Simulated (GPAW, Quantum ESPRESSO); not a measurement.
# O K ELNES/XANES of AlHO2 (delta-AlOOH, Pmn2_1) from DFT, part 6 of 6

Aim: the O K edge of AlHO2 (delta-AlOOH, Pmn2_1) by two routes, a Lanczos recursion (XSpectra) and a sum over empty bands (GPAW), to see which features are robust.

Quantum ESPRESSO 7.5 and GPAW 26.7.0; core-hole supercells, plane-wave PAW LDA.

So far. Step 15 (Spectrum with FCH, O atom 3 (GPAW)): Main maxima below 24 eV (height): 3.3 eV (4.49), 6.7 eV (2.13) and 21.8 eV (0.59).  Step 15 (Spectrum with FCH, O atom 3 (GPAW)): The hole costs E(hole) − E(ground) = 527.99 eV, and the lowest empty level of the hole cell on the spectrum's mesh lies at 10.66 eV, which puts the zero at 538.65 eV. With the free-atom term of -8.83 eV for this edge, the photon energy is 529.82 eV.

### Step 16. Excitation energy, O atom 3 (GPAW)

Level of this step: plane-wave PAW DFT, LDA, self-consistent field (GPAW).

With the excited electron kept in the cell the system stays neutral, and the energy difference is an excitation energy by itself. In a small cell that electron takes up a good share of the lowest empty band, or all of one, which shifts the value from the true onset.

Changed against the first core-hole run: core hole to XCH, with the smearing that suits a partly filled band.

The input, scf.py:

```python
import numpy as np
from ase import Atoms
from ase.parallel import parprint, paropen
from gpaw import GPAW, PW, FermiDirac, Mixer, MixerDif, setup_paths
from gpaw.test import gen
setup_paths.insert(0, '.')
gen('O', name='fch1s', xcname='LDA', corehole=(1, 0, 1), write_xml=True)
from gpaw.mpi import world
world.barrier()

atoms = Atoms('Al8O16H8',
    cell=[[0, 4.22417, 4.71247],
     [0, -4.22417, 4.71247],
     [5.66406, -4.22417, 0]],
    scaled_positions=[[0.51245, 0.98755, 0.25],
     [0.01245, 0.48755, 0.25],
     [0.26245, 0.23755, 0.75],
     [0.76245, 0.73755, 0.75],
     [0.36255, 0.63745, 0],
     [0.86255, 0.13745, 0],
     [0.11255, 0.88745, 0.5],
     [0.61255, 0.38745, 0.5],
     [0.0511, 0.8019, 0.25],
     [0.5511, 0.3019, 0.25],
     [0.8011, 0.0519, 0.75],
     [0.3011, 0.5519, 0.75],
     [0.1769, 0.1761, 0],
     [0.6769, 0.6761, 0],
     [0.9269, 0.4261, 0.5],
     [0.4269, 0.9261, 0.5],
     [0.45235, 0.70365, 0.25],
     [0.95235, 0.20365, 0.25],
     [0.20235, 0.95365, 0.75],
     [0.70235, 0.45365, 0.75],
     [0.57865, 0.07735, 0],
     [0.07865, 0.57735, 0],
     [0.32865, 0.32735, 0.5],
     [0.82865, 0.82735, 0.5],
     [0.7166, 0.2668, 0.25],
     [0.2166, 0.7668, 0.25],
     [0.4666, 0.5168, 0.75],
     [0.9666, 0.0168, 0.75],
     [0.6418, 0.8416, 0],
     [0.1418, 0.3416, 0],
     [0.3918, 0.0916, 0.5],
     [0.8918, 0.5916, 0.5]],
    pbc=True)
atoms.calc = calc = GPAW(legacy_gpaw=True, mode=PW(500, force_complex_dtype=True), xc='LDA', setups={8: 'fch1s'},
    kpts={'size': (4, 4, 4), 'gamma': True}, occupations=FermiDirac(0.04),
    charge=-1, mixer=Mixer(0.1, 5, 50), maxiter=150,
    convergence={'density': 0.0001, 'eigenstates': 1e-6}, txt='scf.txt')
energy = atoms.get_potential_energy() + calc.get_reference_energy()
ef = calc.get_fermi_level()
out = dict(energy=energy, fermi=ef, forces=atoms.get_forces().tolist())
parprint(f'all-electron energy {energy:.4f} eV, Fermi level {ef:.4f} eV')
ev = np.array([[calc.get_eigenvalues(k, s) for k in range(len(calc.get_ibz_k_points()))] for s in range(calc.get_number_of_spins())])
out['homo'], out['lumo'], out['counts'] = ev[ev < ef].max(), ev[ev > ef].min(), sorted(set((ev < ef).sum((0, 2)).tolist()))
out['filled'] = (ev[:, 0] < ef).sum(1).tolist()
import json
with paropen('out.json', 'w') as f:
    json.dump(out, f)
```

The run is started by

```console
> OMP_NUM_THREADS=1 mpirun -n 4 gpaw python scf.py
```

Numbers of over 12 decimals in the logs are rounded to 6 here.

Log:

```text
Input parameters:
  charge: -1
  convergence: {density: 0.0001,
                eigenstates: 1e-06}
  kpts: {gamma: True,
         size: (4, 4, 4)}
  maxiter: 150
  mixer: {backend: pulay,
          beta: 0.1,
          method: separate,
          nmaxold: 5,
          weight: 50}
  mode: {ecut: 500.0,
         force_complex_dtype: True,
         name: pw}
  occupations: {fixmagmom: False,
[...]
2s(2) :    -1.594915     1.065643
*s    :    -0.594915
2p(4) :    -1.067100     0.787205
*p    :    -0.067100
*d    :     0.000000
--------------------------------

Diagonalizing with gridspacing h=0.050

state   all-electron     PAW
-------------------------------
2s:      -1.594915    -1.596334
2p:      -1.067100    -1.073375
*d:                   -0.060686
*f:                   -0.013559
-------------------------------
all-electron energy -84858.1777 eV, Fermi level 12.2218 eV
[key lines of the parts left out:]
Converged after 16 iterations.
Dipole moment: (-0.413332, -0.675214, 1.432661) |e|*Ang
Free energy:   -237.918706
Fermi level: 12.22178
```

The total-energy difference is 539.72 eV. With the free-atom term of -8.83 eV for this edge, the photon energy is 530.89 eV.

### Step 17. The two programs side by side

The line shapes differ (Lorentzian half width 0.4 eV up to 4 eV, rising linearly to 1.75 eV at 25 eV (not a setting of the program: the run's 0.4 eV curve was folded afterwards with a further Lorentzian above 4 eV), against Gaussian full width 0.9 eV up to 4 eV, rising linearly to 3.5 eV at 25 eV), so both get a further Gaussian of 1.5 eV full width before they are compared; the Lorentzian tails remain.

| E (eV) | XSpectra | GPAW |
| --- | --- | --- |
| -2.00 | 0.07 | 0.00 |
| -1.25 | 0.10 | 0.00 |
| -0.50 | 0.14 | 0.01 |
| 0.25 | 0.24 | 0.06 |
| 1.00 | 0.48 | 0.22 |
| 1.75 | 1.05 | 0.81 |
| 2.50 | 2.12 | 2.16 |
| 3.25 | 3.00 | 3.32 |
| 4.00 | 2.92 | 3.14 |
| 4.75 | 2.41 | 2.45 |
| 5.50 | 2.05 | 2.08 |
| 6.25 | 1.88 | 2.00 |
| 7.00 | 1.69 | 1.86 |
| 7.75 | 1.35 | 1.45 |
| 8.50 | 1.00 | 1.01 |
| 9.25 | 0.75 | 0.70 |
| 10.00 | 0.58 | 0.50 |
| 10.75 | 0.45 | 0.35 |
| 11.50 | 0.37 | 0.26 |
| 12.25 | 0.33 | 0.23 |
| 13.00 | 0.34 | 0.26 |
| 13.75 | 0.36 | 0.31 |
| 14.50 | 0.37 | 0.35 |
| 15.25 | 0.38 | 0.37 |
| 16.00 | 0.40 | 0.39 |
| 16.75 | 0.41 | 0.42 |
| 17.50 | 0.43 | 0.45 |
| 18.25 | 0.45 | 0.48 |
| 19.00 | 0.46 | 0.50 |
| 19.75 | 0.47 | 0.53 |
| 20.50 | 0.48 | 0.56 |
| 21.25 | 0.48 | 0.58 |
| 22.00 | 0.48 | 0.58 |
| 22.75 | 0.46 | 0.56 |
| 23.50 | 0.43 | 0.52 |
| 24.25 | 0.40 | 0.47 |
| 25.00 | 0.39 | 0.45 |
| 25.75 | 0.40 | 0.46 |
| 26.50 | 0.41 | 0.48 |
| 27.25 | 0.42 | 0.51 |
| 28.00 | 0.44 | 0.52 |

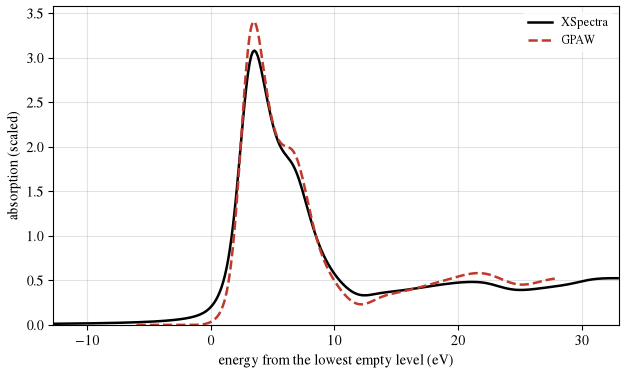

XSpectra and GPAW after a common extra broadening.

|  | XSpectra | GPAW |
| --- | --- | --- |
| k mesh of the spectrum | 4×4×4 | 4×4×4 |
| cutoff (eV) | 680 | 500 |
| highest intensity below 16 eV after the common broadening, eV (height) | 3.5 (3.08) | 3.5 (3.41) |
| zero, corrected photon energy (eV) | 529.6 | 529.8 |
| core time, hole field and spectrum | 34 min | – |

### Step 18. What the core hole does

XSpectra's curves. Both curves are counted from their own zero, so only the shift of weight within the empty states shows.

| E (eV) | no hole | FCH |
| --- | --- | --- |
| -2.0 | 0.03 | 0.06 |
| -1.0 | 0.05 | 0.09 |
| 0.0 | 0.07 | 0.15 |
| 1.0 | 0.15 | 0.36 |
| 2.0 | 0.31 | 0.99 |
| 3.0 | 0.71 | 3.29 |
| 4.0 | 1.20 | 2.72 |
| 5.0 | 1.44 | 2.18 |
| 6.0 | 1.54 | 1.92 |
| 7.0 | 2.39 | 2.03 |
| 8.0 | 2.79 | 1.24 |
| 9.0 | 2.64 | 0.78 |
| 10.0 | 1.72 | 0.57 |
| 11.0 | 0.89 | 0.38 |
| 12.0 | 0.42 | 0.24 |
| 13.0 | 0.50 | 0.31 |
| 14.0 | 0.51 | 0.36 |
| 15.0 | 0.48 | 0.36 |
| 16.0 | 0.50 | 0.40 |
| 17.0 | 0.46 | 0.40 |
| 18.0 | 0.53 | 0.49 |
| 19.0 | 0.46 | 0.46 |
| 20.0 | 0.52 | 0.54 |
| 21.0 | 0.51 | 0.52 |
| 22.0 | 0.70 | 0.61 |
| 23.0 | 0.60 | 0.50 |
| 24.0 | 0.42 | 0.36 |
| 25.0 | 0.38 | 0.35 |
| 26.0 | 0.41 | 0.41 |
| 27.0 | 0.41 | 0.43 |
| 28.0 | 0.39 | 0.48 |
| 29.0 | 0.37 | 0.43 |
| 30.0 | 0.44 | 0.54 |
| 31.0 | 0.54 | 0.66 |
| 32.0 | 0.55 | 0.57 |

With each curve scaled to its own mean, the area from −2 to 6 eV with the hole is 11.0 against 4.7, and the centre of weight from −1 to 20 eV moves by -2.0 eV: the hole pulls the absorber's empty states down.

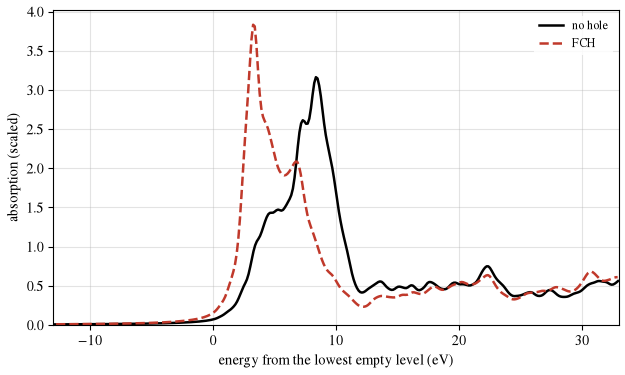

The O K edge with and without the core hole, each from its own zero; the highest intensity below 16 eV lies at 3.3 eV with the hole.

### Step 19. Outcome

| Property | Result |
| --- | --- |
| absorber and edge | O K, atom 3 of the ground-state input (counted from 1) |
| surroundings | 1 H at 1.05 Å, 2 Al at 1.96 Å and 1 Al at 2.03 Å (distorted tetrahedral, site symmetry m) |
| highest intensity below 16 eV (XSpectra, narrow line) | 3.3 eV above the zero, height 3.83 |
| photon energy of the zero, with the added terms | 529.6 eV (raw 538.5 eV; LDA puts this hole about 4 eV below PBE, itself good to a few eV) |

The two programs agree closely: 10 % r.m.s. remains over the first 14 eV after a relative shift of 0.0 eV, and their photon-energy zeros differ by 0.2 eV. What differs may come from the PAW partial waves, meshes, cutoffs and line shapes. In XSpectra the O K edge of atom 3, with 1 H at 1.05 Å, 2 Al at 1.96 Å and 1 Al at 2.03 Å (distorted tetrahedral, site symmetry m), has its highest intensity of the first 16 eV at 3.3 eV above the zero, near 533 eV in photon energy (LDA puts this hole about 4 eV below PBE, itself good to a few eV), 3.8 times the mean level of the first 20 eV (Lorentzian half width 0.4 eV). In XSpectra: With each curve scaled to its own mean, the area from −2 to 6 eV with the hole is 11.0 against 4.7, and the centre of weight from −1 to 20 eV moves by -2.0 eV: the hole pulls the absorber's empty states down. In GPAW: With each curve scaled to its own mean, the area from −2 to 6 eV with the hole is 10.9 against 4.4, and the centre of weight from −1 to 20 eV moves by -2.0 eV: the hole pulls the absorber's empty states down. In XSpectra the neutral-cell energy lies +1.1 eV from the charged-cell zero, a gap made of the charged-cell error and of where the added electron settles. In GPAW the neutral-cell energy lies +1.1 eV from the charged-cell zero, a gap made of the charged-cell error and of where the added electron settles. In XSpectra, at the O K edge of atom 3 polarisation matters most near 4.6 eV, where the curves differ by 1.1 on this scale. The crystal has 2 inequivalent O sites and not all are shown here, while a measurement adds them all. The holes are only 6.3 Å apart, so the shape is probably not converged with cell size; no larger cell was run here. The structure is a published determination, not relaxed.

[Banner, clock and machine lines of the logs are left out without a mark of their own.]

[Logs are printed without paths, hosts, clocks, repeated set-up lines and the standing remarks that a program may print on its own settings, such as how far it seeks lower states.]

[Hosts, paths, dates, database ids (printed as entryN), source tags and the programs' standing remarks are cut or masked in the printed files.]

[Lists of maxima count a maximum above −3 eV only where it reaches 4 % of the highest in the window and stands out from its surroundings by 2 % of it (1.5 % where it reaches 55 %); shoulders and weaker maxima are passed over, and of the rest the first, up to two pre-edge ones and the few strongest are named.]
